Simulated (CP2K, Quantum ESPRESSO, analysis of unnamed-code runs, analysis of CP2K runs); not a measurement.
# H_i (8-fold void) in RbCl (Fm-3m): how far do the levels depend on the basis and the functional? (CP2K), part 2 of 2

We place the charge-transition levels of H_i (8-fold void) in RbCl (Fm-3m) with atom-centred orbitals, then repeat the energies at other levels of method to see what holds. Model: a cell of 64 host atoms with 1 H put in.

CP2K 2026.2; CP2K Gaussian and plane waves DFT, PBEsol, SR-DZVP basis, GTH potentials; charged supercells in a uniform background, point-charge correction with alignment at far sites; the defect is named by its starting site, which the atom put in leaves on relaxing, at some charges or all; energies and band edges count from a defect-free reference that was run again at each level.

So far. Step 2 (Band edges): The gap at this level is 4.72 eV.

### 3. Relaxing each charge state (continued)

Level of this step: CP2K Gaussian and plane waves DFT, PBEsol, SR-DZVP basis, GTH potentials; relaxation of all atoms of a defect supercell at fixed charge in a uniform background (CP2K).

Relaxation path:

| step | energy less that of the first step (eV) |
| --- | --- |
| 0 | 0.0000 |
| 1 | -0.4184 |
| 2 | -0.8233 |
| 3 | -0.9530 |
| 4 | -0.9746 |
| 5 | -1.0114 |
| 6 | -1.0157 |

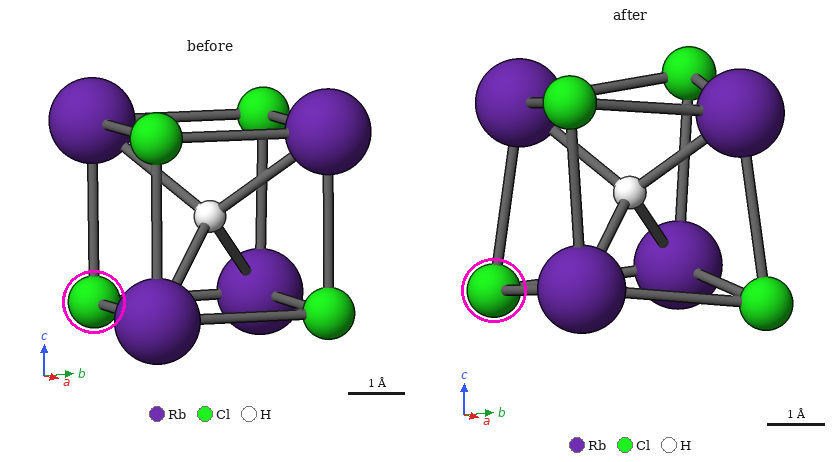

Before and after: the atoms that start within 5 Å of the centre. Cl8, which moves most, is ringed if it is among them.

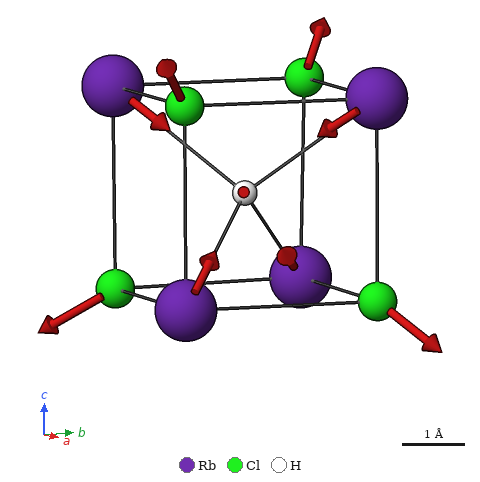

Displacements in the relaxation near the centre, exaggerated; the longest in the cell stands for 0.38 Å.

The atoms that moved most (Å):

| atom | dx | dy | dz | length |
| --- | --- | --- | --- | --- |
| Cl8 | -0.221 | -0.244 | -0.190 | 0.380 |
| Cl46 | 0.241 | -0.191 | 0.218 | 0.377 |
| Cl31 | -0.233 | 0.176 | 0.207 | 0.358 |
| Cl53 | 0.233 | 0.180 | -0.185 | 0.348 |
| Rb34 | -0.150 | 0.166 | 0.180 | 0.287 |
| Rb12 | 0.190 | 0.129 | -0.135 | 0.266 |
| Rb57 | -0.178 | -0.140 | -0.139 | 0.265 |
| Rb19 | 0.149 | -0.119 | 0.107 | 0.219 |

Neighbours of H65 at the end:

| atom | distance (Å) |
| --- | --- |
| Rb34 | 2.609 |
| Rb12 | 2.611 |
| Rb57 | 2.611 |
| Rb19 | 2.614 |
| Cl53 | 3.222 |
| Cl46 | 3.222 |
| Cl8 | 3.223 |
| Cl31 | 3.227 |

Energies on the run's own zero. States near gap, by row:

| spin | k | band | energy (eV) | filled by count |
| --- | --- | --- | --- | --- |
| both | 0 | 253 | -0.1204 | 1 |
| both | 0 | 254 | -0.0744 | 1 |
| both | 0 | 255 | -0.072 | 1 |
| both | 0 | 256 | -0.0701 | 1 |
| both | 0 | 257 | 2.826 | 1 |
| both | 0 | 258 | 4.569 | 0 |
| both | 0 | 259 | 5.831 | 0 |
| both | 0 | 260 | 5.831 | 0 |
| both | 0 | 261 | 5.855 | 0 |

The states that were run, at the zone centre alone, on 1 thread of Arm Neoverse V1, shared host:

| charge | moment (μB) | outcome | structures computed | largest displacement of a host atom from its site (Å) | lowest empty less highest filled level (eV) |
| --- | --- | --- | --- | --- | --- |
| 0 | 1 | crashed | - | - | - |
| −1 | 0 | converged | 7 | 0.37 | 1.74 |
| +1 | 0 | converged | 33 | 0.77 | 4.59 |

Against the host's sites the lattice moves most at charge +1 (0.77 Å); the smallest move among the states is 0.37 Å.

At charge +1 the atom put in ends 1.55 Å from where it was put, so the defect's name tells the start alone.

### 4. Corrections and levels

A charged cell interacts with its images and the background. The point-charge term, screened by the static dielectric constant, takes that out, and the potential far from the defect is aligned with the host's. Chemical potentials: Cl (Cl2 molecule), H (H2 molecule) and Rb (bcc), run alike.

By state, in eV; the first energy still holds the atoms taken out or put in:

| charge | moment (μB) | energy over the host, electrons at the valence top | point-charge term | potential shift at far sites | its spread | correction |
| --- | --- | --- | --- | --- | --- | --- |
| −1 | 0 | -10.367 | 0.286 | 0.019 | 0.013 | 0.268 |
| +1 | 0 | -17.044 | 0.286 | -0.008 | 0.034 | 0.278 |

Potentials at atomic sites for charge −1, some of the atoms; distances and the model charge refer to the site on which the defect was built:

| atom | distance from that site (Å) | potential less the host's (eV) | point-charge model (eV) |
| --- | --- | --- | --- |
| Rb57 | 2.601 | 0.411 | 0.470 |
| Cl53 | 3.224 | 0.253 | 0.280 |
| Cl16 | 5.483 | -0.025 | -0.009 |
| Cl24 | 5.501 | -0.015 | -0.011 |
| Rb50 | 5.520 | 0.030 | -0.011 |
| Rb2 | 5.535 | 0.029 | -0.012 |
| Rb59 | 7.175 | -0.086 | -0.096 |
| Rb9 | 7.197 | -0.095 | -0.097 |
| Cl56 | 7.238 | -0.069 | -0.098 |
| Cl7 | 7.261 | -0.073 | -0.098 |
| Rb1 | 8.594 | -0.132 | -0.140 |

Over the charge states the far sites scatter by a standard deviation of up to 0.03 eV about the model once its mean shift is taken off, which is the uncertainty of the alignment.

Limit set by the element alone; other compounds of these elements are not counted. Chemical potentials from the elements' reference states: Cl 0.00 eV, Rb -4.05 eV, H 0.00 eV. Formation energies (Cl-rich), with the Fermi level at the valence top and at the conduction bottom (gap 4.72 eV):

| charge | at valence top (eV) | at conduction bottom (eV) | correction included (eV) |
| --- | --- | --- | --- |
| +1 | -1.24 | 3.48 | 0.28 |
| −1 | 5.43 | 0.71 | 0.27 |

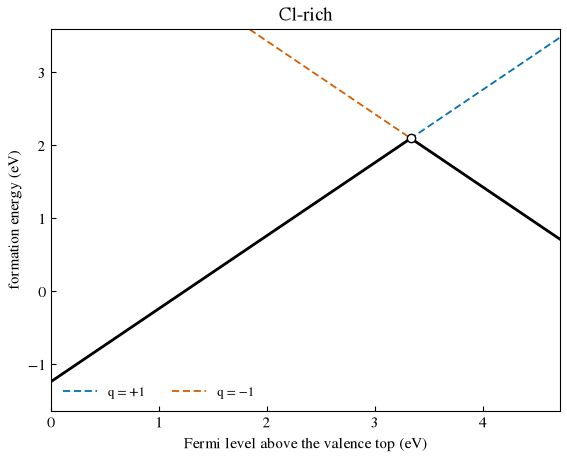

Formation energy against Fermi level; the thick line follows the lowest charge state and circles mark the transition levels.

Limit set by the element alone; other compounds of these elements are not counted. Chemical potentials from the elements' reference states: Rb 0.00 eV, Cl -4.05 eV, H 0.00 eV. Formation energy by charge state (Rb-rich; gap 4.72 eV):

| charge | at valence top (eV) | at conduction bottom (eV) | correction included (eV) |
| --- | --- | --- | --- |
| +1 | -1.24 | 3.48 | 0.28 |
| −1 | 5.43 | 0.71 | 0.27 |

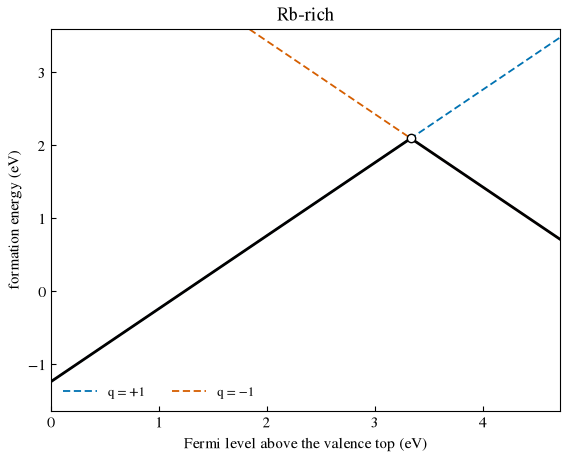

Formation energy against Fermi level; the thick line follows the lowest charge state and circles mark the transition levels.

So at this level: (+1/−1) at 3.33 eV (3.34 without the correction), in a gap of 4.72 eV. Charge 0 was not obtained, so a level that spans it is only the mean of those that it hides. At the zone centre alone a defect band is sampled at one point, which in cells of this size can move these levels by tenths of an eV or more.

### 5. CP2K, HSE06, UZH-DZVP, ADMM, Γ

PBEsol makes the gap too small and spreads bound carriers. HSE06 mixes in exact exchange, which the auxiliary density matrix method (ADMM) makes affordable here, with the basis and potentials made for hybrids (UZH-DZVP); a short PBE run supplies the starting orbitals and screens the integrals. The structures are kept, so only the electrons respond.

defect.inp

```
&GLOBAL
  PROJECT defect
  RUN_TYPE ENERGY
  PRINT_LEVEL LOW
&END GLOBAL
&FORCE_EVAL
  METHOD QS
  &DFT
    BASIS_SET_FILE_NAME BASIS_MOLOPT_UZH
    BASIS_SET_FILE_NAME BASIS_ADMM_UZH
    POTENTIAL_FILE_NAME POTENTIAL_UZH
    CHARGE 1
    &AUXILIARY_DENSITY_MATRIX_METHOD
      ADMM_TYPE ADMM2
      EXCH_CORRECTION_FUNC PBEX
    &END AUXILIARY_DENSITY_MATRIX_METHOD
    WFN_RESTART_FILE_NAME start-RESTART.wfn
    &MGRID
      CUTOFF 500
      REL_CUTOFF 45
      NGRIDS 5
    &END MGRID
    &QS
      METHOD GPW
      MIN_PAIR_LIST_RADIUS -1
      EPS_DEFAULT 1.0E-10
    &END QS
    &SCF
      SCF_GUESS RESTART
      EPS_SCF 1.0E-6
      MAX_SCF 16
      &OT ON
        MINIMIZER DIIS
        PRECONDITIONER FULL_SINGLE_INVERSE
        ENERGY_GAP 0.001
      &END OT
      &OUTER_SCF ON
        EPS_SCF 1.0E-6
        MAX_SCF 12
      &END OUTER_SCF
    &END SCF
    &XC
      &XC_FUNCTIONAL
        &HYB_GGA_XC_HSE06
        &END HYB_GGA_XC_HSE06
      &END XC_FUNCTIONAL
      &HF
        FRACTION 0.25
        &SCREENING
          EPS_SCHWARZ 1.0E-6
          SCREEN_ON_INITIAL_P T
        &END SCREENING
        &MEMORY
          MAX_MEMORY 1265
        &END MEMORY
        &INTERACTION_POTENTIAL
          POTENTIAL_TYPE SHORTRANGE
          OMEGA 0.11
        &END INTERACTION_POTENTIAL
      &END HF
    &END XC
    &PRINT
      &MULLIKEN ON
        &EACH
          QS_SCF 0
          GEO_OPT 0
          CELL_OPT 0
          MD 0
        &END EACH
        ADD_LAST NUMERIC
      &END MULLIKEN
      &MO_CUBES ON
        NHOMO 8
        NLUMO 5
        WRITE_CUBE F
        &EACH
          QS_SCF 0
          GEO_OPT 0
          CELL_OPT 0
          MD 0
        &END EACH
        ADD_LAST NUMERIC
      &END MO_CUBES
      &E_DENSITY_CUBE ON
        STRIDE 2 2 2
        &EACH
          QS_SCF 0
          GEO_OPT 0
          CELL_OPT 0
          MD 0
        &END EACH
        ADD_LAST NUMERIC
      &END E_DENSITY_CUBE
      &V_HARTREE_CUBE ON
        STRIDE 2 2 2
        &EACH
          QS_SCF 0
          GEO_OPT 0
          CELL_OPT 0
          MD 0
        &END EACH
        ADD_LAST NUMERIC
      &END V_HARTREE_CUBE
    &END PRINT
  &END DFT
  &SUBSYS
    &CELL
      A 13.2348292000 0.0000000000 0.0000000000
      B 0.0000000000 13.2348292000 0.0000000000
      C 0.0000000000 0.0000000000 13.2348292000
      PERIODIC XYZ
    &END CELL
    &COORD
      Rb  -0.0287040000 -0.0296960000 -0.0365590000
      Rb  -0.0203270000 3.2419890000 3.2372770000
[... 9 atom lines left out ...]
      Rb  3.2336560000 3.3833710000 6.5379300000
[... 6 atom lines left out ...]
      Rb  3.1477610000 6.5428110000 3.3745660000
[... 11 atom lines left out ...]
      Cl  3.3577290000 6.6678280000 6.6560100000
[... 14 atom lines left out ...]
      Cl  6.6334360000 3.8537830000 6.0722110000
[... 6 atom lines left out ...]
      Cl  6.5566890000 6.0743850000 3.8543500000
[... 11 atom lines left out ...]
      H   6.5745190000 4.9700570000 4.9627020000
    &END COORD
    &KIND Rb
      BASIS_SET DZVP-MOLOPT-PBE0-GTH-q9
      POTENTIAL GTH-PBE0-q9
      BASIS_SET AUX_FIT admm-dz-q9
    &END KIND
    &KIND Cl
      BASIS_SET DZVP-MOLOPT-PBE0-GTH-q7
      POTENTIAL GTH-PBE0-q7
      BASIS_SET AUX_FIT admm-dz-q7
    &END KIND
    &KIND H
      BASIS_SET DZVP-MOLOPT-PBE0-GTH-q1
      POTENTIAL GTH-PBE0-q1
      BASIS_SET AUX_FIT admm-dz-q1
    &END KIND
    &PRINT
      &ATOMIC_COORDINATES ON
      &END ATOMIC_COORDINATES
      &CELL ON
      &END CELL
    &END PRINT
  &END SUBSYS
  &PRINT
    &FORCES ON
    &END FORCES
  &END PRINT
&END FORCE_EVAL
```

start.inp

```
&GLOBAL
  PROJECT start
  RUN_TYPE ENERGY
  PRINT_LEVEL LOW
&END GLOBAL
&FORCE_EVAL
  METHOD QS
  &DFT
    BASIS_SET_FILE_NAME BASIS_MOLOPT_UZH
    BASIS_SET_FILE_NAME BASIS_ADMM_UZH
    POTENTIAL_FILE_NAME POTENTIAL_UZH
    CHARGE 1
    &MGRID
      CUTOFF 500
      REL_CUTOFF 45
      NGRIDS 5
    &END MGRID
    &QS
      METHOD GPW
      EPS_DEFAULT 1.0E-10
    &END QS
    &SCF
      SCF_GUESS ATOMIC
      EPS_SCF 1.0E-4
      MAX_SCF 16
      &OT ON
        MINIMIZER DIIS
        PRECONDITIONER FULL_ALL
        ENERGY_GAP 0.001
      &END OT
      &OUTER_SCF ON
        EPS_SCF 1.0E-4
        MAX_SCF 12
      &END OUTER_SCF
    &END SCF
    &XC
      &XC_FUNCTIONAL PBE
      &END XC_FUNCTIONAL
    &END XC
    &PRINT
      &MULLIKEN ON
        &EACH
          QS_SCF 0
          GEO_OPT 0
          CELL_OPT 0
          MD 0
        &END EACH
        ADD_LAST NUMERIC
      &END MULLIKEN
      &MO_CUBES ON
        NHOMO 8
        NLUMO 5
        WRITE_CUBE F
        &EACH
          QS_SCF 0
          GEO_OPT 0
          CELL_OPT 0
          MD 0
        &END EACH
        ADD_LAST NUMERIC
      &END MO_CUBES
    &END PRINT
  &END DFT
  &SUBSYS
    &CELL
      A 13.2348292000 0.0000000000 0.0000000000
      B 0.0000000000 13.2348292000 0.0000000000
      C 0.0000000000 0.0000000000 13.2348292000
      PERIODIC XYZ
    &END CELL
    &COORD
      Rb  -0.0287040000 -0.0296960000 -0.0365590000
      Rb  -0.0203270000 3.2419890000 3.2372770000
[... 9 atom lines left out ...]
      Rb  3.2336560000 3.3833710000 6.5379300000
[... 6 atom lines left out ...]
      Rb  3.1477610000 6.5428110000 3.3745660000
[... 11 atom lines left out ...]
      Cl  3.3577290000 6.6678280000 6.6560100000
[... 14 atom lines left out ...]
      Cl  6.6334360000 3.8537830000 6.0722110000
[... 6 atom lines left out ...]
      Cl  6.5566890000 6.0743850000 3.8543500000
[... 11 atom lines left out ...]
      H   6.5745190000 4.9700570000 4.9627020000
    &END COORD
    &KIND Rb
      BASIS_SET DZVP-MOLOPT-PBE0-GTH-q9
      POTENTIAL GTH-PBE0-q9
    &END KIND
    &KIND Cl
      BASIS_SET DZVP-MOLOPT-PBE0-GTH-q7
      POTENTIAL GTH-PBE0-q7
    &END KIND
    &KIND H
      BASIS_SET DZVP-MOLOPT-PBE0-GTH-q1
      POTENTIAL GTH-PBE0-q1
    &END KIND
    &PRINT
      &ATOMIC_COORDINATES ON
      &END ATOMIC_COORDINATES
      &CELL ON
      &END CELL
    &END PRINT
  &END SUBSYS
  &PRINT
    &FORCES ON
    &END FORCES
  &END PRINT
&END FORCE_EVAL
```

The run is started by

```bash
$ OMP_NUM_THREADS=1 cp2k.psmp -i start.inp -o start.out
$ OMP_NUM_THREADS=1 cp2k.psmp -i defect.inp -o defect.out
```

Numbers of over 12 decimals in the logs are rounded to 6 here.

Log:

```text
CP2K| version string:                                       CP2K version 2026.2
 CP2K| Input file name                                                defect.inp

[...]
GLOBAL| Basis set file name                                    BASIS_MOLOPT_UZH
 GLOBAL| Potential file name                                       POTENTIAL_UZH
[...]
GLOBAL| Project name                                                     defect
 GLOBAL| Run type                                                         ENERGY
[...]
GLOBAL| Total number of message passing processes                             1
 GLOBAL| Number of threads for this process                                    1
[...]
CELL| Volume [angstrom^3]:                                          2318.221999
 CELL| Vector a [angstrom]:      13.235     0.000     0.000   |a| =    13.234829
 CELL| Vector b [angstrom]:       0.000    13.235     0.000   |b| =    13.234829
 CELL| Vector c [angstrom]:       0.000     0.000    13.235   |c| =    13.234829
 CELL| Angle (b,c), alpha [degree]:                                    90.000000
 CELL| Angle (a,c), beta  [degree]:                                    90.000000
 CELL| Angle (a,b), gamma [degree]:                                    90.000000
 CELL| Numerically orthorhombic:                                             YES
 CELL| Periodicity                                                           XYZ

[...]
TOTAL NUMBERS AND MAXIMUM NUMBERS

  Total number of            - Atomic kinds:                                   3
                             - Atoms:                                         65
                             - Shell sets:                                    65
[...]
Hartree-Fock Exchange energy:                               -41.749285

  Total energy:                                             -1255.364029

  outer SCF iter =    1 RMS gradient =   0.51E-06 energy =      -1255.3640294452
  outer SCF loop converged in   1 iterations or    9 steps

 The electron density is written in Cube    file format to the file:

 defect-ELECTRON_DENSITY-1_0.cube

 !-----------------------------------------------------------------------------!
                     Mulliken Population Analysis

 #  Atom  Element  Kind  Atomic population                           Net charge
       1     Rb       1          8.257276                              0.742724
       2     Rb       1          8.252855                              0.747145
       3     Rb       1          8.259174                              0.740826
[...]
64     Cl       2          7.725928                             -0.725928
      65     H        3          0.869591                              0.130409
 # Total charge                            512.000000                  1.000000

 !-----------------------------------------------------------------------------!

  Eigenvalues of the occupied subspace spin            1
 ---------------------------------------------
      -0.98705789     -0.98638391     -0.98585956     -0.98581973
      -0.98574763     -0.98560272     -0.98175450     -0.98158539
      -0.98155249     -0.98140819     -0.98092503     -0.98056956
[...]
-0.04128717     -0.03991734     -0.03949110     -0.03911281
 Fermi Energy [eV] :   -1.064314

  Using OT eigensolver for additional unoccupied orbitals spin            1
  Lowest Eigenvalues of the unoccupied subspace spin            1
 -----------------------------------------------------
 OT| Eigensolver reached convergence in 111 iterations
       0.18463640      0.21830828      0.22523179      0.22643267
       0.22716269

 HOMO - LUMO gap [eV] :    6.088526

 ENERGY| Total FORCE_EVAL ( QS ) energy [hartree]          -1255.364029
```

By state, in eV; the first energy still holds the atoms taken out or put in:

| charge | moment (μB) | energy over the host, electrons at the valence top | point-charge term | potential shift at far sites | its spread | correction |
| --- | --- | --- | --- | --- | --- | --- |
| −1 | 0 | -9.720 | 0.286 | 0.006 | 0.014 | 0.280 |
| +1 | 0 | -17.805 | 0.286 | -0.003 | 0.035 | 0.283 |

Against the first level the gap goes from 4.72 to 6.25 eV, and the level that moves most, (+1/−1), from 3.33 to 4.04 eV; counted from the conduction bottom it moves by 0.83 eV, so it follows the valence band more closely, by this count alone (no common zero is set between the two levels of method).

### 6. Side by side

Gap and levels in eV, each above its own valence top:

| level of method | gap | (+1/−1) | runs |
| --- | --- | --- | --- |
| CP2K, PBEsol, SR-DZVP, Γ | 4.72 | 3.33 | relaxations |
| CP2K, HSE06, UZH-DZVP, ADMM, Γ | 6.25 | 4.04 | single points |

Formation energies in eV with the Fermi level at the valence top and the elements as references, each run at its own level:

| level of method | +1 | −1 |
| --- | --- | --- |
| CP2K, PBEsol, SR-DZVP, Γ | -1.24 | 5.43 |
| CP2K, HSE06, UZH-DZVP, ADMM, Γ | -1.64 | 6.44 |

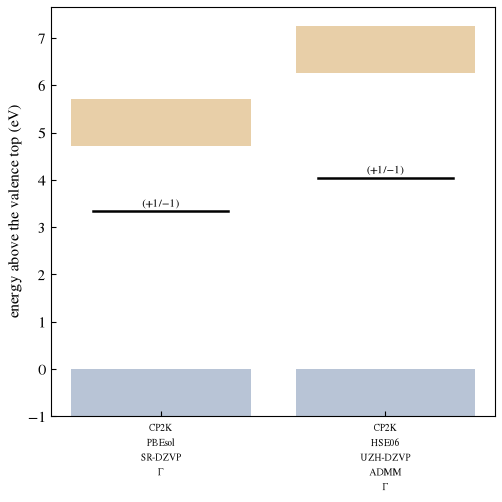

Transition levels between the valence band (below) and the conduction band (above), by level of method.

### 7. Outcome

```
gap of the host (CP2K, PBEsol)                         : 4.72 eV
gap with HSE06                                         : 6.25 eV
level (plus 1/minus 1), CP2K, PBEsol, SR-DZVP, Γ       : 3.33 eV above the valence top
level (plus 1/minus 1), CP2K, HSE06, UZH-DZVP, ADMM, Γ : 4.04 eV above the valence top
```

At the level trusted most (CP2K, HSE06, UZH-DZVP, ADMM, Γ) the charge changes at 4.04 eV (+1/−1) above the valence top, in a gap of 6.25 eV. Charge 0 was not obtained at that level, so a level that spans it is only the mean of the two that it hides, and no sign that this charge is unstable. HSE06, with its own basis and potentials, opens the gap by 1.53 eV, and the levels move by 0.71 eV against the valence top; a relaxation under the hybrid, not done here, would move them further. CP2K warns that the screened exchange reaches further than half the cell and that total energies may suffer; neither this nor the small auxiliary basis was tested against a larger cell or plane waves, so the hybrid's gap and levels are rough. Not obtained: charge 0 with moment 1 μB (crashed). The formation energy turns negative for some Fermi levels (Cl-rich), which would push the Fermi level away from there. The formation energy turns negative for some Fermi levels (Rb-rich), which would push the Fermi level away from there. Only the charges −1 and +1 were placed; others may be stable too. With its standard share of exact exchange, a screened hybrid still makes the gap of so wide-gap an insulator too small, which bears on the distance of the levels from both edges. What this leaves open: sampling at the zone centre alone can move energies of charged and open-shell states by tenths of an eV or more in cells of this size; where a gas molecule sets a chemical potential or the host's formation energy, its binding is uncorrected.

[Logs are printed without paths, hosts, clocks, repeated set-up lines and the standing remarks that a program may print on its own settings, such as how far it seeks lower states.]

[Hosts, paths, dates, database ids (printed as entryN), source tags and the programs' standing remarks are cut or masked in the printed files.]

[For some hosts the program warned that the k-mesh of the response run may be too coarse for force constants and the static dielectric constant; such warnings are not shown here.]

[Charge tables in the logs are Mulliken or Hirshfeld populations, whose sizes and signs can differ; where basis functions stand at a vacancy, SIESTA counts their charge against the missing atom's valence.]

[In relaxation paths of CP2K, step 0 can be the structure after the first move, since the trajectory file begins there, and the last row can be the final structure solved once more.]

[This study's Quantum ESPRESSO runs used version 7.5.]
